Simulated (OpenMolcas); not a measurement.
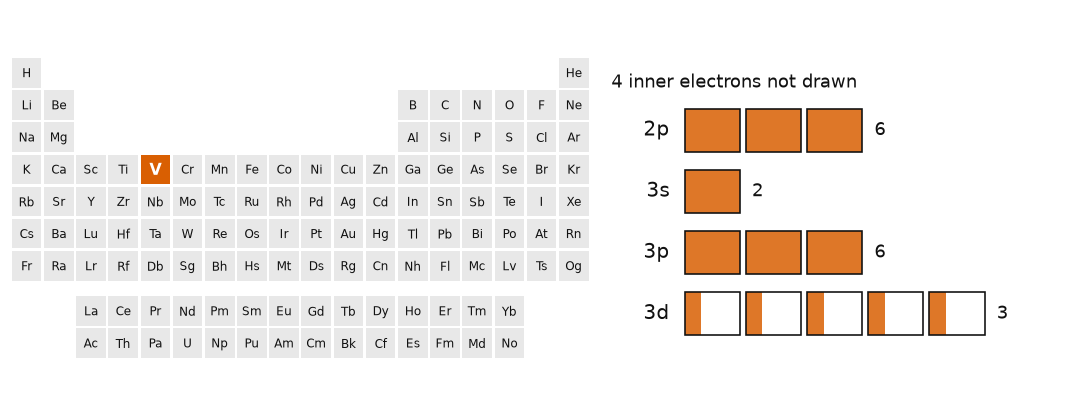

Figure 1. Left, the place of vanadium in the periodic table; right, the outer shells of the leading configuration of the lowest level: a box for each of the 2l + 1 orbitals, shaded by the share of the shell that is filled, with the electron count at the right.

**Multiconfigurational calculation for V²⁺ (part 1 of 2)**

- system: V²⁺, among 6 point charges of −1.5 e at 1.68 Å, octahedron (Oh), whose field is part of the energies.
- method: state-averaged CASSCF, active space 3 electrons in the shell 3d, basis ANO-RCC-VDZP, DKH2 scalar Hamiltonian, spin-orbit coupling by RASSI with atomic mean-field integrals (OpenMolcas)

The input:
```
&GATEWAY
Coord
1

V 0.0 0.0 0.0
Basis=ANO-RCC-VDZP
Group=XYZ
NoMove
AngMom=0.0 0.0 0.0
AMFI
XField
3 Angstrom 0
1.680000 0.000000 0.000000 -1.500000
0.000000 1.680000 0.000000 -1.500000
0.000000 0.000000 1.680000 -1.500000
&SEWARD
&RASSCF
FileOrb=start.orb
Symmetry=1
Spin=4
nActEl=3 0 0
Inactive=3 6
Ras2=5 0
CIRoot=10 10 1
SDav=10
CIMx=300
Iter=120 100
PrWF=0.3
OrbListing=Nothing
MaxOrb=0
SupSym
1
10 4 5 6 7 8 11 12 13 14 15
0
>>> COPY $Project.JobIph JOB001
&RASSCF
FileOrb=start.orb
Symmetry=1
Spin=2
nActEl=3 0 0
Inactive=3 6
Ras2=5 0
CIRoot=40 40 1
SDav=40
CIMx=300
Iter=120 100
PrWF=0.3
OrbListing=Nothing
MaxOrb=0
SupSym
1
10 4 5 6 7 8 11 12 13 14 15
0
>>> COPY $Project.JobIph JOB002
&RASSI
NrOfJobIphs=2 10 40
1 2 3 4 5 6 7 8 9 10
1 2 3 4 5 6 7 8 9 10 11 12 13 14 15 16 17 18 19 20 21 22 23 24 25 26 27
28 29 30 31 32 33 34 35 36 37 38 39 40
IphNames
JOB001
JOB002
EJob
SpinOrbit
DIPRint=1.0
SOCoupling=1000.0
Subsets=2
Property=9
'ANGMOM' 1 'ANGMOM' 2 'ANGMOM' 3 'MLTPL  1' 1 'MLTPL  1' 2 'MLTPL  1' 3
'AMFI' 1 'AMFI' 2 'AMFI' 3
SOProperty=3
'ANGMOM' 1 'ANGMOM' 2 'ANGMOM' 3
```

The file start.orb holds starting orbitals from an earlier step. A driver script formed the levels outside the program, from RASSI's spin-orbit matrix and the active-space energies, averaged over the components of each term or state.

Hardware: 1 CPU thread, shared host.

Command:
```bash
OMP_NUM_THREADS=1 MOLCAS_MEM=1689 MOLCAS_PROJECT=a pymolcas a.inp > a.log  # once for each step of the input, in one work folder
```

Log (extracts):
```
--- SEWARD ---
Basis set label: V.ANO-RCC...5S4P2D1F.

      Electronic valence basis set:
      ------------------
      Associated Effective Charge  23.000000 au
      Associated Actual Charge     23.000000 au
      Nuclear Model: Point charge

      Shell  nPrim  nBasis  Cartesian Spherical Contaminant
         s      21       5        X
         p      15       4        X
         d      10       2                 X
         f       6       1                 X
                  Relativistic Douglas-Kroll-Hess integrals:
                    - DKH order of Hamiltonian: 2
                    - DKH order of Properties : 0
                  Atomic mean-field integrals
--- RASSCF ---
Wave function specifications:
      -----------------------------

      Number of closed shell electrons          18
      Number of electrons in active shells       3
      Max number of holes in RAS1 space          0
      Max nr of electrons in RAS3 space          0
      Number of inactive orbitals                9
      Number of active orbitals                  5
      Number of secondary orbitals              20
      Spin quantum number                      1.5
      State symmetry                             1
Orbital specifications:
      -----------------------

      Symmetry species                           1   2
                                                ag  au
      Frozen orbitals                            0   0
      Inactive orbitals                          3   6
      Active orbitals                            5   0
      RAS1 orbitals                              0   0
      RAS2 orbitals                              5   0
      RAS3 orbitals                              0   0
      Secondary orbitals                         7  13
      Deleted orbitals                           0   0
      Number of basis functions                 15  19
      Number of CSFs                            10
      Number of root(s) required                10
      Iter CI   SX   CI       RASSCF       Energy    max ROT     max BLB   max BLB  Level Ln srch  Step   QN
          iter iter root      energy       change     param      element    value   shift minimum  type update
 Nr of preliminary CI iterations:   1
        1   1    7    0  -953.08629210    0.00E+00  -1.65E-01*   6  12 2 -1.26E-01*  0.10   0.00    SX    NO
        2   1    7    0  -953.11224473   -2.60E-02*  8.48E-02    6  12 2  6.88E-02*  0.16   0.00    SX    NO
        3   1    6    0  -953.11660686   -4.36E-03* -4.06E-02    6  12 2 -5.26E-02*  0.09   0.00    SX    NO
        4   1    6    0  -953.11781172   -1.20E-03*  3.28E-02    4  10 2  3.48E-02*  0.13   0.00    SX    NO
        5   1    6    0  -953.11846290   -6.51E-04* -1.28E-02    5  11 2 -2.59E-02*  0.10   0.59    LS   YES
        6   1    5    0  -953.11910744   -6.45E-04* -1.04E-03    6  12 2 -2.10E-03*  0.11   1.06    QN   YES
        7   1    4    0  -953.11911094   -3.50E-06*  2.33E-04    4  10 2 -2.39E-04*  0.11   1.13    QN   YES
        8   1    4    0  -953.11911107   -1.25E-07*  4.41E-05    3  12 2 -1.61E-05   0.11   1.12    QN   YES
        9   1    3    0  -953.11911107   -2.73E-09   3.21E-06    6  13 1 -1.65E-06   0.11   1.05    QN   YES
      Convergence after  9 iterations
       10   1    3    0  -953.11911107   -1.55E-11   3.21E-06    6   9 2  1.38E-07   0.11   1.05    QN   YES
      Natural orbitals and occupation numbers for root  1
      sym 1:   1.000000   1.000000   0.000000   1.000000  -0.000000
      Natural orbitals and occupation numbers for root  2
      sym 1:   1.000000   0.022875   0.022875   0.977125   0.977125
      Natural orbitals and occupation numbers for root  3
      sym 1:   0.249246   1.000000   0.750754   0.750754   0.249246
::    RASSCF root number  1 Total energy:   -953.21228170
::    RASSCF root number  2 Total energy:   -953.15292075
::    RASSCF root number  3 Total energy:   -953.15292075
::    RASSCF root number  4 Total energy:   -953.15292075
::    RASSCF root number  5 Total energy:   -953.11549652
::    RASSCF root number  6 Total energy:   -953.11549652
::    RASSCF root number  7 Total energy:   -953.11549652
::    RASSCF root number  8 Total energy:   -953.05785907
::    RASSCF root number  9 Total energy:   -953.05785907
::    RASSCF root number 10 Total energy:   -953.05785907
--- RASSCF ---
Wave function specifications:
      -----------------------------

      Number of closed shell electrons          18
      Number of electrons in active shells       3
      Max number of holes in RAS1 space          0
      Max nr of electrons in RAS3 space          0
      Number of inactive orbitals                9
      Number of active orbitals                  5
      Number of secondary orbitals              20
      Spin quantum number                      0.5
      State symmetry                             1
Orbital specifications:
      -----------------------

      Symmetry species                           1   2
                                                ag  au
      Frozen orbitals                            0   0
      Inactive orbitals                          3   6
      Active orbitals                            5   0
      RAS1 orbitals                              0   0
      RAS2 orbitals                              5   0
      RAS3 orbitals                              0   0
      Secondary orbitals                         7  13
      Deleted orbitals                           0   0
      Number of basis functions                 15  19
      Number of CSFs                            40
      Number of root(s) required                40
      Iter CI   SX   CI       RASSCF       Energy    max ROT     max BLB   max BLB  Level Ln srch  Step   QN
          iter iter root      energy       change     param      element    value   shift minimum  type update
 Nr of preliminary CI iterations:   1
        1   1    4    0  -953.03032744    0.00E+00   2.81E-02    8  15 1 -1.13E-02*  0.08   0.00    SX    NO
        2   1    6    0  -953.03116379   -8.36E-04* -2.03E-02    4  10 2 -2.43E-02*  0.06   0.00    SX    NO
        3   1    6    0  -953.03130044   -1.37E-04*  1.86E-02    4  10 2  1.58E-02*  0.08   0.00    SX    NO
        4   1    6    0  -953.03138896   -8.85E-05* -1.55E-02    4  10 2 -1.44E-02*  0.06   0.00    SX    NO
        5   1    6    0  -953.03144807   -5.91E-05*  6.95E-03    4  10 2  1.21E-02*  0.07   0.54    LS   YES
        6   1    4    0  -953.03161043   -1.62E-04*  2.45E-04    4  10 2  2.11E-04*  0.07   1.03    QN   YES
        7   1    3    0  -953.03161058   -1.43E-07*  1.21E-05    4  10 2 -2.65E-05   0.07   1.02    QN   YES
        8   1    3    0  -953.03161058   -9.27E-10   1.79E-06    4  10 2 -6.13E-06   0.07   1.22    QN   YES
      Convergence after  8 iterations
        9   1    3    0  -953.03161058   -3.63E-11   1.79E-06    6   9 2  7.45E-08   0.07   1.22    QN   YES
      Natural orbitals and occupation numbers for root  1
      sym 1:   1.008809   0.972145   0.007149   0.974275   0.037623
      Natural orbitals and occupation numbers for root  2
      sym 1:   0.961344   0.998007   0.037623   0.995877   0.007149
      Natural orbitals and occupation numbers for root  3
      sym 1:   1.003054   0.977016   0.014527   0.987971   0.017431
::    RASSCF root number  1 Total energy:   -953.14556925
::    RASSCF root number  2 Total energy:   -953.14556925
::    RASSCF root number  3 Total energy:   -953.14188810
::    RASSCF root number  4 Total energy:   -953.14188810
::    RASSCF root number  5 Total energy:   -953.14188810
::    RASSCF root number  6 Total energy:   -953.11598792
::    RASSCF root number  7 Total energy:   -953.11598792
::    RASSCF root number  8 Total energy:   -953.11598792
::    RASSCF root number  9 Total energy:   -953.09760727
::    RASSCF root number 10 Total energy:   -953.08180864
::    RASSCF root number 11 Total energy:   -953.08180864
::    RASSCF root number 12 Total energy:   -953.08180864
::    RASSCF root number 13 Total energy:   -953.07995743
::    RASSCF root number 14 Total energy:   -953.07995743
::    RASSCF root number 15 Total energy:   -953.07995743
::    RASSCF root number 16 Total energy:   -953.07596142
::    RASSCF root number 17 Total energy:   -953.07596142
::    RASSCF root number 18 Total energy:   -953.05111148
::    RASSCF root number 19 Total energy:   -953.05111148
::    RASSCF root number 20 Total energy:   -953.05111148
::    RASSCF root number 21 Total energy:   -953.02509243
::    RASSCF root number 22 Total energy:   -953.02509243
::    RASSCF root number 23 Total energy:   -953.02509243
::    RASSCF root number 24 Total energy:   -953.01882052
::    RASSCF root number 25 Total energy:   -953.00750976
::    RASSCF root number 26 Total energy:   -953.00750976
::    RASSCF root number 27 Total energy:   -953.00750976
::    RASSCF root number 28 Total energy:   -952.98989631
::    RASSCF root number 29 Total energy:   -952.98989631
::    RASSCF root number 30 Total energy:   -952.98989631
```

(Continued in part 2.) Outcome of the run: converged.

The OpenMolcas run behind this needed 10 s of wall time on one thread (processor not recorded).
